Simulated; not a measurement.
**What other settings do to the phonons of YbPd (Pm-3m)**

Wanted: the effect of changed and faulty phonon settings on YbPd (Pm-3m).

Program: an electronic-structure code. Level of theory: DFT PBEsol, scalar-relativistic, plane waves, PAW. Results are calculated unless marked as measured.

**1. The starting structure**

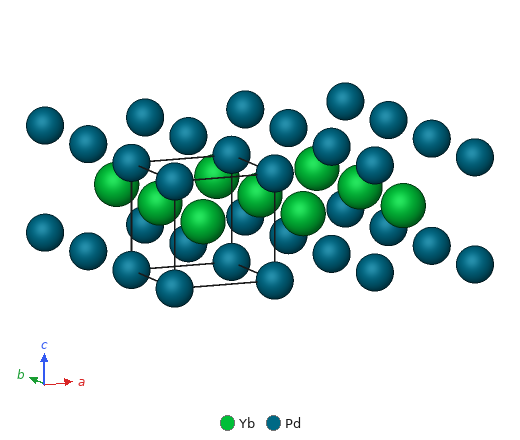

The cell as given, slightly off an axis (ytterbium green, palladium blue). 3×3×1 cells are drawn. Some periodic images of atoms are drawn too.

**2. Modes at Γ**

The cell comes from relaxations at this level that are not shown. The zone centre comes first: it holds the modes that light can see, as far as symmetry allows. No field response is asked, since the mesh shows no gap.

input.yaml

```yaml
crystal:
  lattice:
    - [3.4243862594, 0.0, 0.0]
    - [0.0, 3.4243862594, 0.0]
    - [0.0, 0.0, 3.4243862594]
  atoms:
    - { symbol: Yb, position: [0.5, 0.5, 0.5] }
    - { symbol: Pd, position: [0.0, 0.0, 0.0] }
kpoints:
  mp_grid: { grid: [12, 12, 12] }
hamiltonian:
  xc: pbesol
scf:
  occupations: { method: methfessel_paxton, width: 0.2 }
output:
  eigenvalues: true
phonons:
  method: dfpt
```

Run with:

```bash
$ dft run input.yaml --threads 8 --pin off --max-ram 14336MiB --backend cpu --events-out ev --progress --plain --runs-dir out
```

Numbers of over 12 decimals in the logs are rounded to 6 here.

The program printed:

```text
Engine: dft, aarch64-unknown-linux-gnu
Pseudopotentials: kind: paw
Pseudopotential: Yb, paw, valence charge 24, recommended cutoff 420 eV (normal), Yb.paw
Pseudopotential: Pd, paw, valence charge 18, recommended cutoff 420 eV (normal), Pd.paw
Functional definition: PBEsol
  exchange = pbesol_x
  correlation = pbesol_c
Crystal: 2 atoms, lattice volume = 40.156 Å³
Basis set: ecut = 420 eV, 751 PW (Γ), exchange–correlation on 48×48×48 points (8 copies of the dense FFT grid, shifted against one another)
Bands: 26, of which v1, the nominal top of the filled ones, is band 21 counted from 1 (20 counted from 0)
Symmetry: 48 space group operations
k-points: 196 of 1728 (irreducible under 8 space group operations, time reversal used)
Non-local potential: Yb, projectors of the file, l = 0: 3, l = 1: 2, l = 2: 2, l = 3: 3
Non-local potential: Pd, projectors of the file, l = 0: 2, l = 1: 2, l = 2: 2, l = 3: 1
PAW form: soft (Blöchl's): semilocal exchange-correlation on the pseudo side does not see the compensation charge
PAW frozen core: Yb, regenerated for the run's functional, and the local potential with it (the file was generated under x = pbe(κ = 0.804, μ = 0.219515), c = pbe(β = 0.066725))
PAW frozen core: Pd, regenerated for the run's functional, and the local potential with it (the file was generated under x = pbe(κ = 0.804, μ = 0.219515), c = pbe(β = 0.066725))
PAW one-centre angular grid: Yb, 590 points (default); XC on 64 Gauss nodes
PAW one-centre angular grid: Pd, 590 points (default); XC on 64 Gauss nodes
Initial density: superposition of atomic densities (chi_scale 0.1, normalization cell)
Initial wavefunctions: pseudopotential atomic-orbital guess
Functional: x = pbesol(κ = 0.804, μ = 0.123457), c = pbesol(β = 0.046)
SCF iter   1: F=—  HF=-20588.190213 eV  |F-HF|=—  |Δ(HF+E_count)|=         —  Δρ=2.30e-1  dr2=3.21e1  ethr=3.10e-3  ⟨swp⟩=5.2  Hψ=20983  notcnv=0
preconditioner: auto → Kerker (q_TF=auto, 2.749 Å⁻¹)  [metal: Δε(μ)=0.049 eV  Ē_g=9.172 eV  σ=0.200 eV  W_gap=0.20  n_scr=18 (ndim 8)  ℏωp=33.1 eV  f_vac=0.000  D(μ)=0.75/eV (n_scr^D=6)]
SCF iter   2: F=—  HF=-20585.542957 eV  |F-HF|=—  |Δ(HF+E_count)|=    2.65e0  S|Δr|=    0.00e0  Δρ=1.06e-1  dr2=4.87e0  ethr=3.10e-3  ⟨swp⟩=3.0  Hψ=11833  notcnv=0  defer=61
SCF iter   3: F=—  HF=-20584.692215 eV  |F-HF|=—  |Δ(HF+E_count)|=   8.51e-1  S|Δr|=    0.00e0  Δρ=5.35e-2  dr2=9.41e-1  ethr=3.10e-3  ⟨swp⟩=2.3  Hψ=9673  notcnv=0  defer=51
SCF iter   4: F=—  HF=-20584.600836 eV  |F-HF|=—  |Δ(HF+E_count)|=   9.14e-2  S|Δr|=    0.00e0  Δρ=1.17e-2  dr2=4.65e-2  ethr=2.24e-3  ⟨swp⟩=2.2  Hψ=7789  notcnv=0  defer=51
SCF iter   5: F=—  HF=-20584.601909 eV  |F-HF|=—  |Δ(HF+E_count)|=   1.07e-3  S|Δr|=    0.00e0  Δρ=1.08e-2  dr2=3.14e-2  ethr=1.11e-4  ⟨swp⟩=2.0  Hψ=9926  notcnv=0  defer=51
SCF iter   6: F=—  HF=-20584.584446 eV  |F-HF|=—  |Δ(HF+E_count)|=   1.75e-2  S|Δr|=    0.00e0  Δρ=3.13e-3  dr2=4.02e-3  ethr=7.47e-5  ⟨swp⟩=1.2  Hψ=5516  notcnv=0  defer=52
SCF iter   7: F=—  HF=-20584.583731 eV  |F-HF|=—  |Δ(HF+E_count)|=   7.15e-4  S|Δr|=    0.00e0  Δρ=1.27e-3  dr2=3.20e-4  ethr=9.56e-6  ⟨swp⟩=2.0  Hψ=8910  notcnv=0  defer=54
SCF iter   8: F=—  HF=-20584.583800 eV  |F-HF|=—  |Δ(HF+E_count)|=   6.90e-5  S|Δr|=    0.00e0  Δρ=4.80e-4  dr2=1.31e-4  ethr=7.62e-7  ⟨swp⟩=2.9  Hψ=8397  notcnv=0  defer=54
SCF iter   9: F=—  HF=-20584.583801 eV  |F-HF|=—  |Δ(HF+E_count)|=   8.92e-7  S|Δr|=    0.00e0  Δρ=1.56e-4  dr2=1.22e-5  ethr=3.12e-7  ⟨swp⟩=1.1  Hψ=5165  notcnv=0  defer=54
SCF iter  10: F=—  HF=-20584.583800 eV  |F-HF|=—  |Δ(HF+E_count)|=   1.15e-6  S|Δr|=    0.00e0  Δρ=2.99e-5  dr2=3.75e-7  ethr=2.92e-8  ⟨swp⟩=2.1  Hψ=7896  notcnv=0  defer=54
SCF iter  11: F=—  HF=-20584.583801 eV  |F-HF|=—  |Δ(HF+E_count)|=   1.41e-6  S|Δr|=    0.00e0  Δρ=6.75e-6  dr2=1.51e-8  ethr=8.93e-10  ⟨swp⟩=2.2  Hψ=8655  notcnv=0  defer=54
SCF iter  12: F=—  HF=-20584.583801 eV  |F-HF|=—  |Δ(HF+E_count)|=   4.69e-9  S|Δr|=    0.00e0  Δρ=1.94e-6  dr2=1.78e-9  ethr=3.60e-11  ⟨swp⟩=2.1  Hψ=9049  notcnv=0  defer=54
SCF iter  13: F=—  HF=-20584.583801 eV  |F-HF|=—  |Δ(HF+E_count)|=  8.00e-11  S|Δr|=    0.00e0  Δρ=6.25e-7  dr2=1.42e-10  ethr=4.23e-12  ⟨swp⟩=2.3  Hψ=7711  notcnv=0  defer=54
SCF iter  14: F=—  HF=-20584.583801 eV  |F-HF|=—  |Δ(HF+E_count)|=  3.27e-11  S|Δr|=    0.00e0  Δρ=2.12e-7  dr2=1.44e-11  ethr=1.00e-12  ⟨swp⟩=1.2  Hψ=5195  notcnv=0  defer=54
SCF iter  15: F=-20584.583801 eV  HF=-20584.583801 eV  |F-HF|=3.64e-12  |Δ(HF+E_count)|=  7.28e-12  S|Δr|=    0.00e0  Δρ=7.55e-8  dr2=1.87e-12  ethr=1.00e-12  ⟨swp⟩=9.1  Hψ=28656  notcnv=0
SCF 1 converged in 15 iterations: F = -20584.583801 eV  dr2 = 1.87e-12
  greatest PAW one-centre occupation: 0.999 electrons in one spin orbital (limit 2), on the Pd atom at site 1 (counted from 0), in its partial waves of l = 0
DFPT response loops at Γ: preconditioner auto → Kerker (q_TF=auto, 2.749 Å⁻¹) (partly filled bands, converged f_vac=0.000); β = 1.00, the filter's whole step (`scf.mixing.beta` (0.50) is not read by the response loops under this deck's `scf.mixing.preconditioner`; to damp them name `kerker` or `kerker_dos`, under which they read `scf.mixing.beta`, and type it under 1.00, their step now; both keys bind the ground state too); Broyden in place of MSR1
SCF converged after 15 iterations
Stability not checked: this state was not tested for a lower state beside it, because cold or Methfessel-Paxton smearing, or corrected tetrahedra, fill the levels in a way that the test cannot read (fill_not_monotonic; see scf.lower_state_search)
Free energy (F): -20584.583801 eV
Harris-Foulkes:  -20584.583801 eV  (|F-HF|=3.64e-12)
Internal energy: -20584.656191 eV  (E = F + TS)
E sigma→0 (E₀):  -20584.601899 eV
Entropy (-TS):   0.072389 eV (36.195 meV/atom)
Fermi energy:    16.952084 eV
Step filling:    the computed levels leave a gap of 0.0000 eV = 0.0 smearing widths at the electron count; against every level under it full and every level over it empty, smearing changes F+E_penalty+E_count by +53.388 meV and its σ→0 estimate by +35.291 meV
--- Per-component energies (eV) ---
  E_band       = -38.418181
  E_kinetic    = 878.472240
  E_local      = -7249.722533  (includes V_loc(G=0)·N_el)
  E_nonlocal   = 762.336522
  E_hartree    = 3098.621287
  E_xc         = -333.629923
  E_vxc        = -419.029880  (∫ρ·V_xc dr)
  E_paw        = -10916.476760  (= ΣΔE_a)
  E_vpaw       = -207.717258  (= ΣTr[D̂ρ^β])
  E_aug_tail   = 0.000218  (compensation charges beyond the density's cutoff)
  E_ewald      = -6825.688959
  E_core_change = 1.431718  (= ΣΔE_core)
  E_smearing   = 0.072389  (= −TS)
  E_closure    = 0.000000  (closes the sum)
  Σ components = -20584.583801   (vs F -20584.583801, Δ=0.00e0)
--- Band table (eV; the first three rows and the last of 196) ---
  k-point 0: bands = [... 17 lower, 16.7363, 16.7363, 16.7363, 16.7669, 19.7405, 19.7405, 24.4433, 24.4433, ... 1 higher]
  k-point 1: bands = [... 17 lower, 16.7275, 16.7439, 16.7439, 16.7746, 19.6697, 19.7347, 23.5062, 23.5062, ... 1 higher]
  k-point 2: bands = [... 17 lower, 16.7323, 16.7658, 16.7658, 16.7963, 19.4720, 19.5999, 22.4796, 22.4796, ... 1 higher]
  k-point 195: bands = [... 17 lower, 16.7250, 16.7250, 16.7250, 16.7947, 16.7947, 16.7947, 21.8151, 25.7288, ... 1 higher]
--- Phonons (Γ-DFPT): 2 representative perturbations + reference, on 196 of 1728 k-points (Σ response iterations 7) ---
  k mesh reduced under 8 symmetry operations, with k and −k counted as one. Each operation leaves every solved perturbation unchanged. A smaller set is not used because it would not reduce the number of displacements times k-points to solve
  ASR residual: 1.384e-5 → 0.000e0 eV/Å²; symmetrization residual: 2.337e-7 eV/Å²
  ASR residual per site (eV/Å²): 3.90e-6 1.38e-5
  Γ frequencies (cm⁻¹): 0.00 0.00 0.00 116.20 116.20 116.20
  non-analytic LO–TO correction: not included (Born effective charges unavailable; polar crystals: no LO–TO splitting at Γ)
```

Run time: 8.7 s. Hardware: 8 threads of Arm Neoverse V2, shared host; peak memory 0.86 GiB.

This step gave:

- volume per atom: 20.08 Å³
- gap on the k-mesh: 0 eV
- sum-rule residual before enforcement: 1.38e-5 eV/Å²
- point group: m-3m
- highest optical mode at the zone centre (no LO-TO term): 116.2 cm⁻¹
- lowest optical zone-centre mode: 116.2 cm⁻¹

Patterns of degenerate modes are one choice out of their space. Modes at Γ, with each element's share of the kinetic energy:

| mode | frequency (cm⁻¹) | symmetry | Yb % | Pd % |
| --- | --- | --- | --- | --- |
| 1 | 0.0 | acoustic | 62 | 38 |
| 2 | 0.0 | acoustic | 62 | 38 |
| 3 | 0.0 | acoustic | 62 | 38 |
| 4 | 116.2 | T1u | 38 | 62 |
| 5 | 116.2 | T1u | 38 | 62 |
| 6 | 116.2 | T1u | 38 | 62 |

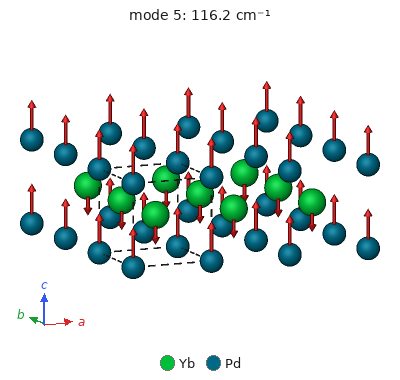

Displacement patterns of mode 5 at Γ; arrows are exaggerated. 3×3×1 cells are drawn. Some periodic images of atoms are drawn too.

Before it was imposed, the acoustic sum rule was missed by 1.4e-5 eV/Å². Small misses are needed for a sound result but don't prove that mesh and cutoff are converged. The lowest optical mode is real, 116 cm⁻¹.

**3. Response at finite wavevector**

Stability and thermal properties need the whole zone. Linear response on a 4×4×4 q mesh gives force constants as far as a supercell of that size would.

input.yaml, as its differences from that of step 2:

```diff
@@ -18 +18,8 @@
   method: dfpt
+  qmesh: [4, 4, 4]
+  temperatures: { t_max: 1000, t_step: 50 }
+  qpath:
+    path:
+      - [[0.0, 0.0, 0.0], [0.0, 0.5, 0.0], [0.5, 0.5, 0.0], [0.0, 0.0, 0.0], [0.5, 0.5, 0.5], [0.0, 0.5, 0.0]]
+      - [[0.5, 0.5, 0.5], [0.5, 0.5, 0.0]]
+    npoints: 10
```

The program printed:

```text
[...]
Crystal: 2 atoms, lattice volume = 40.156 Å³
Basis set: ecut = 420 eV, 751 PW (Γ), exchange–correlation on 48×48×48 points (8 copies of the dense FFT grid, shifted against one another)
Bands: 26, of which v1, the nominal top of the filled ones, is band 21 counted from 1 (20 counted from 0)
Symmetry: 48 space group operations
k-points: 84 of 1728
[...]
SCF iter   1: F=—  HF=-20588.190144 eV  |F-HF|=—  |Δ(HF+E_count)|=         —  Δρ=2.30e-1  dr2=3.21e1  ethr=3.10e-3  ⟨swp⟩=5.2  Hψ=9048  notcnv=0
[...]
SCF iter  15: F=-20584.583801 eV  HF=-20584.583801 eV  |F-HF|=0.00e0  |Δ(HF+E_count)|=  7.28e-12  S|Δr|=    0.00e0  Δρ=8.01e-8  dr2=1.90e-12  ethr=1.00e-12  ⟨swp⟩=9.4  Hψ=12327  notcnv=0
SCF 1 converged in 15 iterations: F = -20584.583801 eV  dr2 = 1.90e-12
[...]
iter 1 solved again at ethr=8.71e-8 eV; its pass at ethr=3.10e-3 eV (dr2=3.66e-5 eV) is discarded
SCF iter   1: F=—  HF=-20584.583802 eV  |F-HF|=—  |Δ(HF+E_count)|=         —  Δρ=1.79e-6  dr2=1.34e-9  ethr=8.71e-8  ⟨swp⟩=4.4  Hψ=17368  notcnv=0
eigensolver tolerance schedule: the retry pair's looser diagonalisation over-reported the residual by 27373.77 of it (diagonalisation noise at 3.34 of the residual, at the tolerance the schedule requests for it); recorded, not acted on — ethr = c·dr2/N_el stays at c = 1.0e-1
[...]
SCF iter   2: F=—  HF=-20584.583801 eV  |F-HF|=—  |Δ(HF+E_count)|=   1.02e-7  S|Δr|=    0.00e0  Δρ=8.76e-7  dr2=2.64e-10  ethr=3.18e-12  ⟨swp⟩=4.4  Hψ=6759  notcnv=0
[...]
SCF iter   5: F=-20584.583801 eV  HF=-20584.583801 eV  |F-HF|=1.09e-11  |Δ(HF+E_count)|=  3.64e-12  S|Δr|=    0.00e0  Δρ=1.53e-7  dr2=8.94e-12  ethr=1.00e-12  ⟨swp⟩=3.1  Hψ=7379  notcnv=0
SCF 2 converged in 5 iterations: F = -20584.583801 eV  dr2 = 8.94e-12
phonons: the bands overlap, so this run is a metal and interpolates without the dipole-dipole term. If the crystal is really an insulator or semiconductor, its LO-TO splitting is missing
NSCF: frozen V_eff on 84 k-points
[...]
DFPT response loops at q = (0, 0, 0) (fractional): preconditioner auto → Kerker (q_TF=auto, 2.749 Å⁻¹) (partly filled bands, converged f_vac=0.000); β = 1.00, the filter's whole step (`scf.mixing.beta` (0.50) is not read by the response loops under this deck's `scf.mixing.preconditioner`; to damp them name `kerker` or `kerker_dos`, under which they read `scf.mixing.beta`, and type it under 1.00, their step now; both keys bind the ground state too); Broyden in place of MSR1
[...]
SCF converged after 15 iterations
[...]
Free energy (F): -20584.583801 eV
[...]
Internal energy: -20584.656191 eV  (E = F + TS)
E sigma→0 (E₀):  -20584.601899 eV
Entropy (-TS):   0.072389 eV (36.195 meV/atom)
Fermi energy:    16.952083 eV
[...]
--- Band table (eV; the first three rows and the last of 84) ---
  k-point 0: bands = [... 17 lower, 16.7363, 16.7363, 16.7363, 16.7669, 19.7405, 19.7405, 24.4433, 24.4433, ... 1 higher]
  k-point 1: bands = [... 17 lower, 16.7275, 16.7439, 16.7439, 16.7746, 19.6697, 19.7347, 23.5062, 23.5062, ... 1 higher]
  k-point 2: bands = [... 17 lower, 16.7323, 16.7658, 16.7658, 16.7963, 19.4720, 19.5999, 22.4796, 22.4796, ... 1 higher]
  k-point 83: bands = [... 17 lower, 16.7250, 16.7250, 16.7250, 16.7947, 16.7947, 16.7947, 21.8151, 25.7288, ... 1 higher]
--- Phonons (Γ-DFPT): 2 representative perturbations + reference (Σ response iterations 7) ---
  ASR residual: 1.313e-5 → 0.000e0 eV/Å²; symmetrization residual: 1.187e-5 eV/Å²
  ASR residual per site (eV/Å²): 1.31e-5 8.25e-6
  Γ frequencies (cm⁻¹): 0.00 0.00 0.00 116.20 116.20 116.20
--- Phonons (arbitrary-q DFPT): 10 irreducible q on the 4×4×4 mesh ---
  q = [0.0000, 0.0000, 0.0000] (star 1, of the zone-centre solve; hermiticity 7.26e-6, symmetrization 5.35e-12): -0.00 -0.00 -0.00 116.20 116.20 116.20
  q = [0.0000, 0.0000, 0.2500] (star 6, 4 solved perturbations in 1848 linear systems a pass and spin channel, the states on 588 of 1728 k-point pairs; hermiticity 2.33e-6, symmetrization 1.64e-12): 40.06 40.06 65.98 107.69 107.69 119.42
[...]
q = [0.0000, 0.2500, -0.5000] (star 12, 6 solved perturbations on 588 of 1728 k-point pairs; hermiticity 6.61e-7, symmetrization 2.60e-8): 50.21 62.69 66.33 96.93 115.02 128.14
[...]
sum rule: each row above includes the acoustic sum rule's correction from the zone centre's row sums; it moved no ω² by more than (0.15 cm⁻¹)²
  mesh force constants: q→R imaginary residual 2.50e-18; ASR residual 1.313e-5 → 0.000e0 eV/Å²; symmetrization residual 3.553e-15 eV/Å²
  interpolated dispersion: 62 rows × 6 modes
  density of states and harmonic sums: on the 20×20×20 q-mesh, interpolated from the force constants of a 4×4×4 supercell (no non-analytic term)
  largest difference from the sums on the solved wave vectors: F 1.50e-2 eV, S 1.91e-5 and C_V 4.01e-6 eV/K
  zero-point energy: 0.032159 eV/cell   skipped modes (ω ≤ 0): 3   left out of the sums: 6.25e-5 of the cell's modes: C_V's classical limit lies that fraction below 3 k_B per atom; for a crystal, a wire or a layer, F and S can be off by more, and a phonons.interpolated_qmesh denser along its periods is the remedy for the sampling
```

Run time: 4.1 min. Hardware: 8 threads; peak memory 2.7 GiB.

This step gave:

* sum-rule residual before enforcement: 1.31e-5 eV/Å²
* lowest frequency on the path: 0 cm⁻¹
* highest frequency on the path or at a solved wavevector: 129.2 cm⁻¹
* mean frequency: 86.5 cm⁻¹
* Debye temperature (second moment): 169 K
* logarithmic mean frequency: 80.6 cm⁻¹
* lowest mode on the q mesh (acoustic modes at Γ apart): 31.68 cm⁻¹
* zero-point energy per atom: 16.08 meV
* heat capacity at 300 K: 24.55 J/(mol atoms K)
* vibrational entropy at 300 K: 48.84 J/(mol atoms K)

Frequencies (cm⁻¹) solved at each irreducible wavevector; negative means imaginary. Frequencies by wavevector, by row:

| q in reciprocal lattice units | star | mode 1 | mode 2 | mode 3 | mode 4 | mode 5 | mode 6 |
| --- | --- | --- | --- | --- | --- | --- | --- |
| 0 0 0 | 1 | 0 | 0 | 0 | 116.2 | 116.2 | 116.2 |
| 0 0 0.25 | 6 | 40.1 | 40.1 | 66 | 107.7 | 107.7 | 119.4 |
| 0 0 -0.5 | 3 | 64.5 | 64.5 | 90.2 | 94.1 | 94.1 | 125.7 |
| 0 0.25 0.25 | 12 | 31.7 | 51.5 | 90.2 | 100 | 102.6 | 121.3 |
| 0 0.25 -0.5 | 12 | 50.2 | 62.7 | 66.3 | 96.9 | 115 | 128.1 |
| 0 -0.5 -0.5 | 3 | 38.4 | 38.4 | 62.3 | 99 | 129.2 | 129.2 |
| 0.25 0.25 0.25 | 8 | 56.8 | 56.8 | 76 | 107.5 | 113.4 | 113.4 |
| 0.25 0.25 -0.5 | 12 | 51.9 | 67.7 | 89.2 | 93.6 | 112.8 | 125.6 |
| 0.25 -0.5 -0.5 | 6 | 63.2 | 63.2 | 90.7 | 93.9 | 124 | 124 |
| -0.5 -0.5 -0.5 | 1 | 86.2 | 86.2 | 86.2 | 115.1 | 115.1 | 115.1 |

Symmetry leaves 10 wavevectors to solve. The lowest mode among them, the acoustic zeros apart, lies at q = (0, 0.25, 0.25) and is real, 31.7 cm⁻¹.

(Part 1 of 2 ends here.)

[Logs are printed without paths, hosts, clocks, repeated set-up lines and the standing remarks that a program may print on its own settings, such as how far it seeks lower states.]

[Hosts, paths, dates, database ids (printed as entryN), source tags and the programs' standing remarks are cut or masked in the printed files.]
